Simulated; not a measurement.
**Molecular dynamics of CH5AlBCl (part 1 of 3)**

CH5AlBCl, computed with RKS r2SCAN/def2-SVP.

The geometry comes from this level: PBE0-D4/def2-TZVP. Figures and captions count atoms from 1; the log counts them from 0 in places.

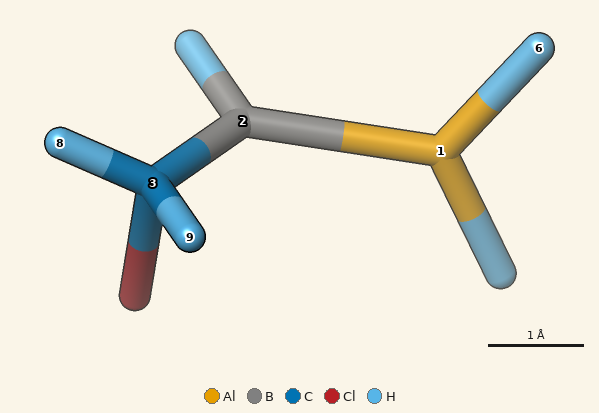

Figure 1. The structure as given in the input (stick view, seen at a tilt; atoms are numbered from 1 in the order of the input). Sticks mark near contacts. Bond lengths as drawn: Al–B 2.12 Å, Al–H 1.59 to 1.60 Å, B–C 1.57 Å, B–H 1.20 Å, C–Cl 1.82 Å and C–H 1.09 Å.

### Input file
```yaml
crystal:
  periodic: [false, false, false]
  atoms:
    - {symbol: Al, position_ang: [-0.578628, 1.700319, -0.363978]}
    - {symbol: B, position_ang: [-0.312112, -0.213431, 0.505338]}
    - {symbol: C, position_ang: [0.887811, -1.185568, 0.243605]}
    - {symbol: Cl, position_ang: [-0.303071, -1.795692, -0.995780]}
    - {symbol: H, position_ang: [-1.140598, 1.919185, -1.840053]}
    - {symbol: H, position_ang: [-0.240750, 3.017121, 0.474519]}
    - {symbol: H, position_ang: [-1.093518, -0.614882, 1.324531]}
    - {symbol: H, position_ang: [1.093009, -2.002468, 0.931004]}
    - {symbol: H, position_ang: [1.776357, -0.870884, -0.296287]}
basis:
  gaussian: {orbitals: def2-SVP}
hamiltonian: {xc: {name: r2SCAN}}
md: {timestep: 0.5 fs, n_steps: 50, ensemble: nvt_nose_hoover, temperature: 1000, initial_velocities: maxwell_boltzmann, seed: 140}
```

Machine: 2 threads of Arm Neoverse V1, 23 GiB of memory available, shared host.

Command:
```bash
dft run in.yaml --threads 2 --pin off --events-out ev --progress --plain --max-ram 4352MiB
```

### What the program printed
```
Functional definition: r2SCAN
  name "r2SCAN"
  cite "Furness, Kaplan, Ning, Perdew & Sun, J. Phys. Chem. Lett. 11, 8208 (2020) doi:10.1021/acs.jpclett.0c02405"
  cite "Furness, Kaplan, Ning, Perdew & Sun, J. Phys. Chem. Lett. 11, 9248 (2020) doi:10.1021/acs.jpclett.0c03077"
  parent r2scan
  parameter k0 = 0.174
  parameter k1 = 0.065
  parameter a1 = 4.9479
  exchange = r2scan_x(k0 = k0, k1 = k1, a1 = a1)
  correlation = r2scan_c
990 factors; their error is unknown
mean field evaluation 1: about -20896.0910 eV, gradient 4.8e1 eV
mean field evaluation 2: about -20887.2255 eV, gradient 7.2e1 eV
mean field evaluation 4: about -20902.7556 eV, gradient 2.5e0 eV
mean field evaluation 8: about -20902.7760 eV, gradient 2.0e-2 eV
mean field evaluation 16: about -20902.7297 eV, gradient 1.9e-5 eV
mean field -20902.72968674 eV, -768.1611476088 hartree, gradient 2.0e-5 eV, S^2 0.000000; 0 other end points of the search recorded, 0 dependent functions left out
the calculation of the forces begins
reference -20902.72969818 eV, -768.1611480292 hartree; 23, 23 occupied and 66, 66 virtual orbitals, 990 factors
md step     0: t =     0.00 fs  T =  1000.0 K  F+E_penalty+E_count = -20902.72968674 eV  E_kin = 0.904820 eV  conserved = -20901.82486675 eV  (27 SCF iters)
these checks for a lower state are left out or cut short: starts, cluster_reference, orbital_swaps, neighbouring_geometries, increment
990 factors; their error is unknown
mean field -20902.70651903 eV, -768.1602962112 hartree, gradient 2.3e-5 eV, S^2 0.000000; 0 other end points of the search recorded, 0 dependent functions left out
the calculation of the forces begins
reference -20902.70653048 eV, -768.1602966316 hartree; 23, 23 occupied and 66, 66 virtual orbitals, 990 factors
md step     1: t =     0.50 fs  T =   974.8 K  F+E_penalty+E_count = -20902.70651903 eV  E_kin = 0.881982 eV  conserved = -20901.82453766 eV  (29 SCF iters)
[... from here on the SCF iterations and repeated set-up lines of each step are left out, up to the last step ...]
md step     2: t =     1.00 fs  T =   906.7 K  F+E_penalty+E_count = -20902.64404128 eV  E_kin = 0.820411 eV  conserved = -20901.82363182 eV  (29 SCF iters)
md step     3: t =     1.50 fs  T =   811.5 K  F+E_penalty+E_count = -20902.55666144 eV  E_kin = 0.734245 eV  conserved = -20901.82242328 eV  (28 SCF iters)
md step     4: t =     2.00 fs  T =   709.6 K  F+E_penalty+E_count = -20902.46335215 eV  E_kin = 0.642050 eV  conserved = -20901.82131997 eV  (29 SCF iters)
md step     5: t =     2.50 fs  T =   619.9 K  F+E_penalty+E_count = -20902.38146039 eV  E_kin = 0.560855 eV  conserved = -20901.82064128 eV  (29 SCF iters)
md step     6: t =     3.00 fs  T =   554.1 K  F+E_penalty+E_count = -20902.32180034 eV  E_kin = 0.501398 eV  conserved = -20901.82046389 eV  (30 SCF iters)
md step     7: t =     3.50 fs  T =   515.9 K  F+E_penalty+E_count = -20902.28738509 eV  E_kin = 0.466839 eV  conserved = -20901.82064230 eV  (30 SCF iters)
md step     8: t =     4.00 fs  T =   502.5 K  F+E_penalty+E_count = -20902.27547950 eV  E_kin = 0.454642 eV  conserved = -20901.82097772 eV  (29 SCF iters)
md step     9: t =     4.50 fs  T =   507.8 K  F+E_penalty+E_count = -20902.28061251 eV  E_kin = 0.459467 eV  conserved = -20901.82134055 eV  (29 SCF iters)
md step    10: t =     5.00 fs  T =   525.3 K  F+E_penalty+E_count = -20902.29669163 eV  E_kin = 0.475277 eV  conserved = -20901.82167766 eV  (30 SCF iters)
md step    11: t =     5.50 fs  T =   548.5 K  F+E_penalty+E_count = -20902.31796335 eV  E_kin = 0.496338 eV  conserved = -20901.82197053 eV  (31 SCF iters)
md step    12: t =     6.00 fs  T =   572.0 K  F+E_penalty+E_count = -20902.33935775 eV  E_kin = 0.517582 eV  conserved = -20901.82221753 eV  (30 SCF iters)
md step    13: t =     6.50 fs  T =   590.9 K  F+E_penalty+E_count = -20902.35655420 eV  E_kin = 0.534685 eV  conserved = -20901.82242313 eV  (30 SCF iters)
md step    14: t =     7.00 fs  T =   601.3 K  F+E_penalty+E_count = -20902.36597009 eV  E_kin = 0.544073 eV  conserved = -20901.82257667 eV  (29 SCF iters)
md step    15: t =     7.50 fs  T =   600.1 K  F+E_penalty+E_count = -20902.36488306 eV  E_kin = 0.543025 eV  conserved = -20901.82267520 eV  (31 SCF iters)
md step    16: t =     8.00 fs  T =   585.6 K  F+E_penalty+E_count = -20902.35161839 eV  E_kin = 0.529899 eV  conserved = -20901.82268374 eV  (31 SCF iters)
md step    17: t =     8.50 fs  T =   557.7 K  F+E_penalty+E_count = -20902.32606002 eV  E_kin = 0.504613 eV  conserved = -20901.82256295 eV  (30 SCF iters)
md step    18: t =     9.00 fs  T =   518.5 K  F+E_penalty+E_count = -20902.29016872 eV  E_kin = 0.469119 eV  conserved = -20901.82231969 eV  (28 SCF iters)
md step    19: t =     9.50 fs  T =   472.2 K  F+E_penalty+E_count = -20902.24786665 eV  E_kin = 0.427276 eV  conserved = -20901.82201410 eV  (30 SCF iters)
md step    20: t =    10.00 fs  T =   424.3 K  F+E_penalty+E_count = -20902.20406210 eV  E_kin = 0.383877 eV  conserved = -20901.82175673 eV  (29 SCF iters)
md step    21: t =    10.50 fs  T =   379.2 K  F+E_penalty+E_count = -20902.16303463 eV  E_kin = 0.343127 eV  conserved = -20901.82162347 eV  (28 SCF iters)
md step    22: t =    11.00 fs  T =   340.0 K  F+E_penalty+E_count = -20902.12733987 eV  E_kin = 0.307620 eV  conserved = -20901.82157508 eV  (30 SCF iters)
md step    23: t =    11.50 fs  T =   308.2 K  F+E_penalty+E_count = -20902.09833861 eV  E_kin = 0.278848 eV  conserved = -20901.82148107 eV  (30 SCF iters)
md step    24: t =    12.00 fs  T =   286.0 K  F+E_penalty+E_count = -20902.07792702 eV  E_kin = 0.258781 eV  conserved = -20901.82126891 eV  (30 SCF iters)
md step    25: t =    12.50 fs  T =   276.9 K  F+E_penalty+E_count = -20902.06937792 eV  E_kin = 0.250586 eV  conserved = -20901.82105096 eV  (29 SCF iters)
md step    26: t =    13.00 fs  T =   284.0 K  F+E_penalty+E_count = -20902.07564221 eV  E_kin = 0.256999 eV  conserved = -20901.82104595 eV  (30 SCF iters)
md step    27: t =    13.50 fs  T =   306.7 K  F+E_penalty+E_count = -20902.09627047 eV  E_kin = 0.277482 eV  conserved = -20901.82135265 eV  (30 SCF iters)
md step    28: t =    14.00 fs  T =   339.3 K  F+E_penalty+E_count = -20902.12609451 eV  E_kin = 0.307011 eV  conserved = -20901.82183493 eV  (29 SCF iters)
md step    29: t =    14.50 fs  T =   373.6 K  F+E_penalty+E_count = -20902.15729707 eV  E_kin = 0.338032 eV  conserved = -20901.82223292 eV  (29 SCF iters)
md step    30: t =    15.00 fs  T =   402.4 K  F+E_penalty+E_count = -20902.18326363 eV  E_kin = 0.364103 eV  conserved = -20901.82237596 eV  (28 SCF iters)
md step    31: t =    15.50 fs  T =   422.7 K  F+E_penalty+E_count = -20902.20124252 eV  E_kin = 0.382465 eV  conserved = -20901.82226762 eV  (29 SCF iters)
md step    32: t =    16.00 fs  T =   435.7 K  F+E_penalty+E_count = -20902.21246560 eV  E_kin = 0.394228 eV  conserved = -20901.82202481 eV  (29 SCF iters)
md step    33: t =    16.50 fs  T =   445.2 K  F+E_penalty+E_count = -20902.22046904 eV  E_kin = 0.402785 eV  conserved = -20901.82178684 eV  (29 SCF iters)
md step    34: t =    17.00 fs  T =   455.1 K  F+E_penalty+E_count = -20902.22897883 eV  E_kin = 0.411762 eV  conserved = -20901.82165497 eV  (29 SCF iters)
md step    35: t =    17.50 fs  T =   468.0 K  F+E_penalty+E_count = -20902.24029532 eV  E_kin = 0.423413 eV  conserved = -20901.82167535 eV  (29 SCF iters)
md step    36: t =    18.00 fs  T =   483.9 K  F+E_penalty+E_count = -20902.25452029 eV  E_kin = 0.437852 eV  conserved = -20901.82183841 eV  (29 SCF iters)
md step    37: t =    18.50 fs  T =   500.7 K  F+E_penalty+E_count = -20902.26961302 eV  E_kin = 0.453081 eV  conserved = -20901.82210506 eV  (29 SCF iters)
md step    38: t =    19.00 fs  T =   514.5 K  F+E_penalty+E_count = -20902.28198151 eV  E_kin = 0.465573 eV  conserved = -20901.82240811 eV  (29 SCF iters)
md step    39: t =    19.50 fs  T =   520.8 K  F+E_penalty+E_count = -20902.28749459 eV  E_kin = 0.471273 eV  conserved = -20901.82266878 eV  (28 SCF iters)
md step    40: t =    20.00 fs  T =   515.9 K  F+E_penalty+E_count = -20902.28267115 eV  E_kin = 0.466752 eV  conserved = -20901.82282580 eV  (28 SCF iters)
md step    41: t =    20.50 fs  T =   497.6 K  F+E_penalty+E_count = -20902.26573178 eV  E_kin = 0.450282 eV  conserved = -20901.82281617 eV  (28 SCF iters)
md step    42: t =    21.00 fs  T =   467.2 K  F+E_penalty+E_count = -20902.23755401 eV  E_kin = 0.422776 eV  conserved = -20901.82259506 eV  (29 SCF iters)
md step    43: t =    21.50 fs  T =   429.4 K  F+E_penalty+E_count = -20902.20240560 eV  E_kin = 0.388523 eV  conserved = -20901.82212846 eV  (28 SCF iters)
md step    44: t =    22.00 fs  T =   393.0 K  F+E_penalty+E_count = -20902.16837844 eV  E_kin = 0.355597 eV  conserved = -20901.82143222 eV  (28 SCF iters)
md step    45: t =    22.50 fs  T =   370.6 K  F+E_penalty+E_count = -20902.14690875 eV  E_kin = 0.335291 eV  conserved = -20901.82065472 eV  (29 SCF iters)
md step    46: t =    23.00 fs  T =   375.3 K  F+E_penalty+E_count = -20902.15024744 eV  E_kin = 0.339557 eV  conserved = -20901.82011655 eV  (29 SCF iters)
md step    47: t =    23.50 fs  T =   415.7 K  F+E_penalty+E_count = -20902.18647809 eV  E_kin = 0.376146 eV  conserved = -20901.82018196 eV  (29 SCF iters)
md step    48: t =    24.00 fs  T =   490.1 K  F+E_penalty+E_count = -20902.25412596 eV  E_kin = 0.443493 eV  conserved = -20901.82098124 eV  (28 SCF iters)
md step    49: t =    24.50 fs  T =   584.7 K  F+E_penalty+E_count = -20902.34032582 eV  E_kin = 0.529026 eV  conserved = -20901.82225137 eV  (29 SCF iters)
these checks for a lower state are left out or cut short: starts, cluster_reference, orbital_swaps, neighbouring_geometries, increment
990 factors; their error is unknown
mean field -20902.42482548 eV, -768.1499441640 hartree, gradient 2.5e-5 eV, S^2 0.000000; 0 other end points of the search recorded, 0 dependent functions left out
the calculation of the forces begins
reference -20902.42483693 eV, -768.1499445848 hartree; 23, 23 occupied and 66, 66 virtual orbitals, 990 factors
990 factors; their error is unknown
mean field evaluation 416: about -20902.4248 eV, gradient 3.2e-2 eV
mean field -20902.42482548 eV, -768.1499441640 hartree, gradient 2.4e-5 eV, S^2 0.000000; 1 other end points of the search recorded, 0 dependent functions left out
the calculation of the forces begins
reference -20902.42483693 eV, -768.1499445848 hartree; 23, 23 occupied and 66, 66 virtual orbitals, 990 factors
md step    50: t =    25.00 fs  T =   677.5 K  F+E_penalty+E_count = -20902.42482548 eV  E_kin = 0.613037 eV  conserved = -20901.82346165 eV  (28 SCF iters)
```

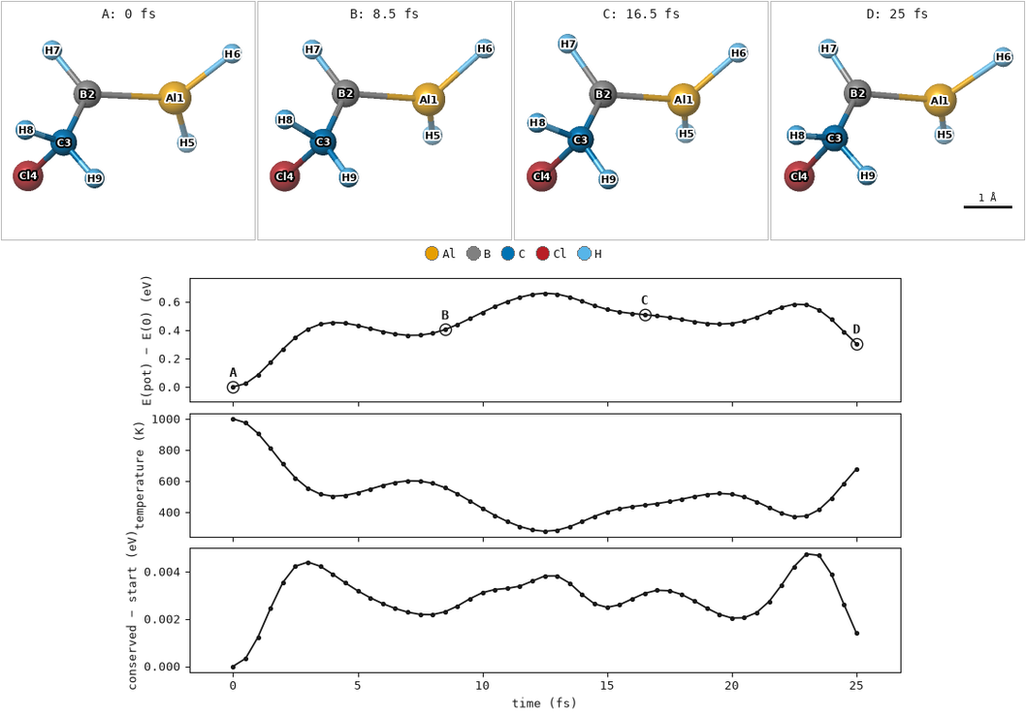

Figure 2. Frames of the molecular dynamics (ball-and-stick, seen at a tilt) above the curves, on which the letters mark them. The trajectory kept here has 51 frames over 25 fs. The temperature starts at 1000 K, ranges from 277 to 1000 K and averages 440 K over the second half. The potential energy ends 0.305 eV above its first value. The conserved quantity stays within 0.0048 eV. After an unweighted best fit of the last frame on the first, the root-mean-square displacement is 0.12 Å, and H5 has moved furthest (0.19 Å).

```
Total energy: -20902.42483693 eV, -768.1499445848 hartree
Atom 0 at    -0.561128     1.605043    -0.382081 Å, force     0.073830     1.510841     0.572706 eV/Å
Atom 1 at    -0.279696    -0.194045     0.540307 Å, force     0.114944     0.514343    -0.463618 eV/Å
Atom 2 at     0.896000    -1.131856     0.341170 Å, force     0.578015    -0.086661    -1.938043 eV/Å
Atom 3 at    -0.325890    -1.749903    -1.026428 Å, force     0.324806     0.151478     0.582273 eV/Å
Atom 4 at    -1.378161     1.751232    -1.704224 Å, force    -0.193494     0.077551    -0.488928 eV/Å
Atom 5 at    -0.179073     3.032551     0.409385 Å, force    -0.106017    -0.642108    -0.425760 eV/Å
Atom 6 at    -1.083445    -0.458787     1.319796 Å, force    -1.136050    -0.597123     1.146045 eV/Å
Atom 7 at     1.198201    -2.005861     0.866775 Å, force     0.012577    -0.979399     1.018976 eV/Å
Atom 8 at     1.725867    -0.779035    -0.273147 Å, force     0.331389     0.051078    -0.003650 eV/Å
Dipole moment:     0.394340    -0.372184     0.078810 e Å
```

### Trajectory as extended XYZ (Å, eV, eV/Å), 48 of the 51 frames kept, from step=0 to step=50
```
9
Properties=species:S:1:pos:R:3:forces:R:3 step=0 time_fs=0.0 energy=-20902.72969 temperature=1000.0
Al   -0.5786    1.7003   -0.3640    0.0204  -0.0371   0.0331
B    -0.3121   -0.2134    0.5053    0.0353   0.3068  -0.0554
C     0.8878   -1.1856    0.2436   -0.0100   0.1839   0.1665
Cl   -0.3031   -1.7957   -0.9958   -0.2407  -0.2526  -0.3859
H    -1.1406    1.9192   -1.8401   -0.0221   0.0160  -0.0500
H    -0.2407    3.0171    0.4745    0.0000   0.0522   0.0150
H    -1.0935   -0.6149    1.3245   -0.1828  -0.0889   0.2148
H     1.0930   -2.0025    0.9310    0.0838  -0.2732   0.2354
H     1.7764   -0.8709   -0.2963    0.3160   0.0928  -0.1734
9
Properties=species:S:1:pos:R:3:forces:R:3 step=1 time_fs=0.5 energy=-20902.70652 temperature=974.8
Al   -0.5770    1.6960   -0.3651    0.1446   0.1154   0.5186
B    -0.3122   -0.2097    0.5035   -0.2111   0.1089   0.2740
C     0.8887   -1.1825    0.2439   -0.2177   0.6172  -0.1299
Cl   -0.3041   -1.7948   -0.9968   -0.1567  -0.2413  -0.3272
H    -1.1453    1.9061   -1.8050   -0.1687   0.0871  -0.4671
H    -0.2469    3.0247    0.4867   -0.0197  -0.0999  -0.0869
H    -1.1047   -0.6179    1.3416    0.1419   0.0740  -0.1329
H     1.0883   -1.9754    0.9328    0.1502  -0.8354   0.6515
H     1.7877   -0.8800   -0.2802    0.3373   0.1738  -0.3002
9
Properties=species:S:1:pos:R:3:forces:R:3 step=2 time_fs=1.0 energy=-20902.64404 temperature=906.7
Al   -0.5754    1.6917   -0.3661    0.2856   0.2557   1.0278
B    -0.3124   -0.2060    0.5018   -0.4128  -0.0707   0.5622
C     0.8895   -1.1794    0.2441   -0.3717   1.0195  -0.4349
Cl   -0.3052   -1.7940   -0.9979   -0.0749  -0.2305  -0.2680
H    -1.1503    1.8932   -1.7710   -0.3383   0.1614  -0.9148
H    -0.2531    3.0319    0.4986   -0.0343  -0.2400  -0.1829
H    -1.1156   -0.6207    1.3584    0.4225   0.2157  -0.4389
H     1.0840   -1.9503    0.9362    0.2047  -1.3470   1.0473
H     1.7999   -0.8888   -0.2649    0.3192   0.2360  -0.3978
9
Properties=species:S:1:pos:R:3:forces:R:3 step=3 time_fs=1.5 energy=-20902.55666 temperature=811.5
Al   -0.5737    1.6874   -0.3671    0.4357   0.3842   1.5345
B    -0.3126   -0.2024    0.5001   -0.5656  -0.2286   0.8018
C     0.8902   -1.1760    0.2442   -0.4496   1.3164  -0.6793
Cl   -0.3062   -1.7931   -0.9990    0.0032  -0.2200  -0.2098
H    -1.1562    1.8806   -1.7392   -0.5230   0.2348  -1.3689
H    -0.2594    3.0387    0.5101   -0.0436  -0.3649  -0.2708
H    -1.1255   -0.6230    1.3742    0.6528   0.3329  -0.6953
H     1.0801   -1.9284    0.9421    0.2323  -1.7325   1.3520
H     1.8129   -0.8970   -0.2504    0.2578   0.2777  -0.4642
```

Timing: the run behind this (9 atoms in its input) took 2.8 min of wall time on 2 threads of Arm Neoverse V1. The machine was shared, so the time is rough. The program was a development build.
